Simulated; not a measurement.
**CH5BNO radical: a spread of methods and bases**

Aim: run CH5BNO radical under a spread of inputs, and see what each costs and gives.

Computed with an electronic-structure code, Gaussian basis. Level: the settings change from run to run.

### 1 The molecule

The structure was relaxed beforehand with PBE0-D4 in a triple-zeta def2 set.

SMILES `CO[B]N`, 9 atoms, charge 0, spin multiplicity 2.

Atoms are counted from 1 here; the program's logs count them from 0.

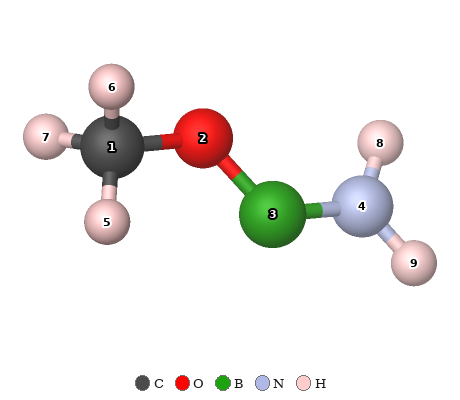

The structure; carbon dark grey, oxygen red, boron green, nitrogen light blue, hydrogen pink; atoms are numbered from 1 in the order of the file.

### 2 B3LYP/STO-3G

This run has restricted open-shell orbitals, atoms shaken by 0.03 Å, density fitting with def2-universal-jkfit, D3(BJ) dispersion.

in.yaml reads:

```yaml
crystal:
  periodic: [false, false, false]
  atoms:
    - {symbol: C, position_ang: [0.732572, 1.516702, 0.093694]}
    - {symbol: O, position_ang: [-0.129590, 0.348544, 0.340753]}
    - {symbol: B, position_ang: [-0.071136, -0.740770, -0.350851]}
    - {symbol: N, position_ang: [-0.872098, -1.905571, -0.075291]}
    - {symbol: H, position_ang: [1.447898, 1.217970, -0.771513]}
    - {symbol: H, position_ang: [0.115726, 2.328803, -0.177722]}
    - {symbol: H, position_ang: [1.367201, 1.650147, 0.972857]}
    - {symbol: H, position_ang: [-1.558434, -1.839511, 0.638445]}
    - {symbol: H, position_ang: [-0.845180, -2.711654, -0.620614]}
basis:
  gaussian: {orbitals: STO-3G, fitting: {mean_field: def2-universal-jkfit}}
magnetization: {spin_polarized: false, initial_magnetization: 1}
hamiltonian: {xc: {name: B3LYP}, dispersion: d3bj}
output: {forces: true}
```

Command:

```
$ dft run in.yaml --threads 2 --pin off --events-out ev --progress --plain --max-ram 32768MiB --backend cpu
```

What it wrote (excerpt; [...] marks lines left out):

```text
Functional definition: B3LYP
  name "B3LYP"
  cite "Stephens, Devlin, Chabalowski & Frisch, J. Phys. Chem. 98, 11623 (1994) doi:10.1021/j100096a001"
  cite "Becke, Phys. Rev. A 38, 3098 (1988) doi:10.1103/PhysRevA.38.3098"
  cite "Lee, Yang & Parr, Phys. Rev. B 37, 785 (1988) doi:10.1103/PhysRevB.37.785"
  cite "Vosko, Wilk & Nusair, Can. J. Phys. 58, 1200 (1980) doi:10.1139/p80-159"
[...]
394 factors; integrals over basis functions are off by at most 5.1e-3 eV
[...]
mean field -5261.21750472 eV, -193.3461771172 hartree, gradient 6.2e-5 eV, S^2 0.750000; 0 other end points of the search recorded, 0 dependent functions left out
[...]
reference -5261.21769354 eV, -193.3461840563 hartree; 16, 15 occupied and 9, 10 virtual orbitals, 394 factors
Total energy: -5261.43249681 eV, -193.3540779308 hartree
Atom 0 at     0.732572     1.516702     0.093694 Å, force     2.226532    -4.170081    -1.797635 eV/Å
Atom 1 at    -0.129590     0.348544     0.340753 Å, force    -0.862878     3.376669     2.816508 eV/Å
Atom 2 at    -0.071136    -0.740770    -0.350851 Å, force     0.456235    -4.281043    -2.756627 eV/Å
Atom 3 at    -0.872098    -1.905571    -0.075291 Å, force     2.381261     4.866528     0.394481 eV/Å
Atom 4 at     1.447898     1.217970    -0.771513 Å, force    -1.025639     1.021257     1.085907 eV/Å
Atom 5 at     0.115726     2.328803    -0.177722 Å, force    -1.064208     2.120534    -0.329620 eV/Å
Atom 6 at     1.367201     1.650147     0.972857 Å, force     0.058387     0.678854     0.656723 eV/Å
Atom 7 at    -1.558434    -1.839511     0.638445 Å, force    -2.022474    -0.582404     1.750496 eV/Å
Atom 8 at    -0.845180    -2.711654    -0.620614 Å, force    -0.147215    -3.030313    -1.820232 eV/Å
Dipole moment:     0.027115     0.099621    -0.012974 e Å
```

It took 0.81 s on 2 threads of AMD EPYC 7R13, shared host.

Largest force 5.432 eV/Å, dipole 0.50 D.

### 3 B97M-V/def2-TZVP

This run has relativity set to none, high accuracy.

in.yaml reads:

```yaml
crystal:
  periodic: [false, false, false]
  atoms:
    - {symbol: C, position_ang: [0.742287, 1.468058, 0.071259]}
    - {symbol: O, position_ang: [-0.111086, 0.376874, 0.340328]}
    - {symbol: B, position_ang: [-0.063022, -0.773994, -0.360311]}
    - {symbol: N, position_ang: [-0.902585, -1.853734, -0.100656]}
    - {symbol: H, position_ang: [1.423375, 1.247300, -0.754631]}
    - {symbol: H, position_ang: [0.137077, 2.340649, -0.185474]}
    - {symbol: H, position_ang: [1.325049, 1.695571, 0.966906]}
    - {symbol: H, position_ang: [-1.599549, -1.839371, 0.629758]}
    - {symbol: H, position_ang: [-0.863148, -2.707553, -0.624280]}
basis:
  gaussian: {orbitals: def2-TZVP}
magnetization: {spin_polarized: true, initial_magnetization: 1}
hamiltonian: {xc: {name: B97M-V}, pseudopotentials: {relativity: none}}
accuracy: high
output: {forces: true}
```

The command is unchanged.

What it wrote (excerpt; [...] marks lines left out):

```text
Functional definition: B97M-V
  name "B97M-V"
  cite "Mardirossian & Head-Gordon, J. Chem. Phys. 142, 074111 (2015) doi:10.1063/1.4907719"
  cite "Becke, J. Chem. Phys. 107, 8554 (1997) doi:10.1063/1.475007"
  cite "Vydrov & Van Voorhis, J. Chem. Phys. 133, 244103 (2010) doi:10.1063/1.3521275"
  # Of w^i u^j: cxij and so on, Table III.
[...]
  gx(w, u) = cx00 + cx01*u + cx02*u^2 + (cx10 + cx11*u)*w
  gss(w, u) = css00 + css02*u^2 + css10*w + (css32*w^3 + css42*w^4)*u^2
  gos(w, u) = cos00 + cos01*u + cos03*u^3 + cos10*w + cos32*w^3*u^2
[...]
      + integral(e_c_pw_mod_opposite_spin*gos(b97_w_opposite, b97_u_opposite)) + vv10(b, c)
2829 factors; integrals over basis functions are off by at most 1.4e-8 eV
[...]
mean field -5333.41289740 eV, -195.9993088622 hartree, gradient 7.0e-8 eV, S^2 0.753846; 0 other end points of the search recorded, 0 dependent functions left out
[...]
Total energy: -5333.41290382 eV, -195.9993090981 hartree
Atom 0 at     0.742287     1.468058     0.071259 Å, force     0.150446     0.214279    -0.036611 eV/Å
Atom 1 at    -0.111086     0.376874     0.340328 Å, force    -0.035973    -0.121656    -0.030721 eV/Å
Atom 2 at    -0.063022    -0.773994    -0.360311 Å, force    -0.079510    -0.051431     0.053110 eV/Å
Atom 3 at    -0.902585    -1.853734    -0.100656 Å, force     0.048757    -0.044816    -0.075815 eV/Å
Atom 4 at     1.423375     1.247300    -0.754631 Å, force    -0.107372     0.059451     0.144579 eV/Å
Atom 5 at     0.137077     2.340649    -0.185474 Å, force     0.113718    -0.152552     0.048170 eV/Å
Atom 6 at     1.325049     1.695571     0.966906 Å, force    -0.104068    -0.035277    -0.162986 eV/Å
Atom 7 at    -1.599549    -1.839371     0.629758 Å, force     0.063504    -0.043708    -0.090575 eV/Å
Atom 8 at    -0.863148    -2.707553    -0.624280 Å, force    -0.049501     0.175710     0.150847 eV/Å
Dipole moment:    -0.074265    -0.045997     0.050618 e Å
```

Wall time 57 s (2 threads of AMD EPYC 7R13, shared host); peak memory 1.1 GiB.

Largest force 0.264 eV/Å, dipole 0.48 D, ⟨S²⟩ 0.754.

### 4 PBE-QIDH/def2-TZVPP

This run has a grid of angular degree 11, relativity set to none.

Edit in.yaml of step 3 so:

```diff
@@ -13,6 +13,5 @@
 basis:
-  gaussian: {orbitals: def2-TZVP}
+  gaussian: {orbitals: def2-TZVPP, final_grid: {core_spheres: 5, valence_spheres: 4, degree: 11}}
 magnetization: {spin_polarized: true, initial_magnetization: 1}
-hamiltonian: {xc: {name: B97M-V}, pseudopotentials: {relativity: none}}
-accuracy: high
+hamiltonian: {xc: {name: PBE-QIDH}, pseudopotentials: {relativity: none}}
 output: {forces: true}
```

Launched as before.

What it wrote (excerpt; [...] marks lines left out):

```text
Functional definition: PBE-QIDH
  name "PBE-QIDH"
  cite "Brémond, Sancho-García, Pérez-Jiménez & Adamo, J. Chem. Phys. 141, 031101 (2014) doi:10.1063/1.4890314"
  cite "Perdew, Burke & Ernzerhof, Phys. Rev. Lett. 77, 3865 (1996) doi:10.1103/PhysRevLett.77.3865"
[...]
1165 factors; integrals over basis functions are off by at most 8.9e-4 eV
[...]
mean field -5320.09338559 eV, -195.5098258315 hartree, gradient 4.5e-6 eV, S^2 0.753097; 0 other end points of the search recorded, 0 dependent functions left out
4 core orbitals not correlated: weight in the atoms' cores, before any rotation towards them, 1.000 or more for the frozen orbitals, at most 0.000 for the correlated occupied ones
reference -5320.09339556 eV, -195.5098261978 hartree; 12, 11 occupied and 178, 179 virtual orbitals, 1165 factors
second order -21.23901894 eV of doubles, -0.00000000 eV of singles
[...]
Total energy: -5327.17306853 eV, -195.7699993810 hartree
Atom 0 at     0.742287     1.468058     0.071259 Å, force     0.031334     0.059501    -0.001659 eV/Å
Atom 1 at    -0.111086     0.376874     0.340328 Å, force     0.026531     0.064712     0.010059 eV/Å
Atom 2 at    -0.063022    -0.773994    -0.360311 Å, force     0.036015     0.064508    -0.001633 eV/Å
Atom 3 at    -0.902585    -1.853734    -0.100656 Å, force    -0.224995    -0.219784     0.109412 eV/Å
Atom 4 at     1.423375     1.247300    -0.754631 Å, force    -0.145500     0.008513     0.155892 eV/Å
Atom 5 at     0.137077     2.340649    -0.185474 Å, force     0.121774    -0.188252     0.031723 eV/Å
Atom 6 at     1.325049     1.695571     0.966906 Å, force    -0.106120    -0.065327    -0.189440 eV/Å
Atom 7 at    -1.599549    -1.839371     0.629758 Å, force     0.237380     0.033079    -0.227295 eV/Å
Atom 8 at    -0.863148    -2.707553    -0.624280 Å, force     0.023582     0.243050     0.112941 eV/Å
Dipole moment:    -0.059255    -0.038648     0.039190 e Å
```

Wall time 25 s (2 threads of AMD EPYC 7R13, shared host); peak memory 0.88 GiB.

Largest force 0.333 eV/Å, dipole 0.39 D, ⟨S²⟩ 0.753.

### 5 PBE0-DH/6-31G

This run has high accuracy, the search for lower states set to full.

Edit in.yaml of step 4 so:

```diff
@@ -13,5 +13,7 @@
 basis:
-  gaussian: {orbitals: def2-TZVPP, final_grid: {core_spheres: 5, valence_spheres: 4, degree: 11}}
+  gaussian: {orbitals: 6-31G}
 magnetization: {spin_polarized: true, initial_magnetization: 1}
-hamiltonian: {xc: {name: PBE-QIDH}, pseudopotentials: {relativity: none}}
+hamiltonian: {xc: {name: PBE0-DH}}
+accuracy: high
+scf: {lower_state_search: full}
 output: {forces: true}
```

Same command.

What it wrote (excerpt; [...] marks lines left out):

```text
Functional definition: PBE0-DH
  name "PBE0-DH"
  cite "Brémond & Adamo, J. Chem. Phys. 135, 024106 (2011) doi:10.1063/1.3604569"
  cite "Perdew, Burke & Ernzerhof, Phys. Rev. Lett. 77, 3865 (1996) doi:10.1103/PhysRevLett.77.3865"
[...]
1188 factors; integrals over basis functions are off by at most 3.6e-9 eV
[...]
mean field -5321.06073173 eV, -195.5453751465 hartree, gradient 9.5e-8 eV, S^2 0.752836; 2 other end points of the search recorded, 0 dependent functions left out
4 core orbitals not correlated: weight in the atoms' cores, before any rotation towards them, 1.000 or more for the frozen orbitals, at most 0.000 for the correlated occupied ones
reference -5321.06073297 eV, -195.5453751923 hartree; 12, 11 occupied and 30, 31 virtual orbitals, 1188 factors
second order -12.26915750 eV of doubles, -0.00000000 eV of singles
[...]
Total energy: -5322.59437766 eV, -195.6017355951 hartree
Atom 0 at     0.742287     1.468058     0.071259 Å, force     0.477271     0.893182     0.007850 eV/Å
Atom 1 at    -0.111086     0.376874     0.340328 Å, force    -0.361701     0.272899     0.530304 eV/Å
Atom 2 at    -0.063022    -0.773994    -0.360311 Å, force     0.075381    -0.883608    -0.577550 eV/Å
Atom 3 at    -0.902585    -1.853734    -0.100656 Å, force    -0.300565    -0.332258     0.123584 eV/Å
Atom 4 at     1.423375     1.247300    -0.754631 Å, force    -0.026784     0.029335     0.044582 eV/Å
Atom 5 at     0.137077     2.340649    -0.185474 Å, force     0.072435    -0.074257     0.021670 eV/Å
Atom 6 at     1.325049     1.695571     0.966906 Å, force    -0.047358    -0.010180    -0.094603 eV/Å
Atom 7 at    -1.599549    -1.839371     0.629758 Å, force     0.071406     0.049179    -0.046176 eV/Å
Atom 8 at    -0.863148    -2.707553    -0.624280 Å, force     0.039914     0.055709    -0.009662 eV/Å
Dipole moment:     0.003536    -0.059570    -0.037842 e Å
```

Wall time 17 s (2 threads of AMD EPYC 7R13, shared host).

Largest force 1.058 eV/Å, dipole 0.34 D, ⟨S²⟩ 0.753.

[end of part 1 of 2]
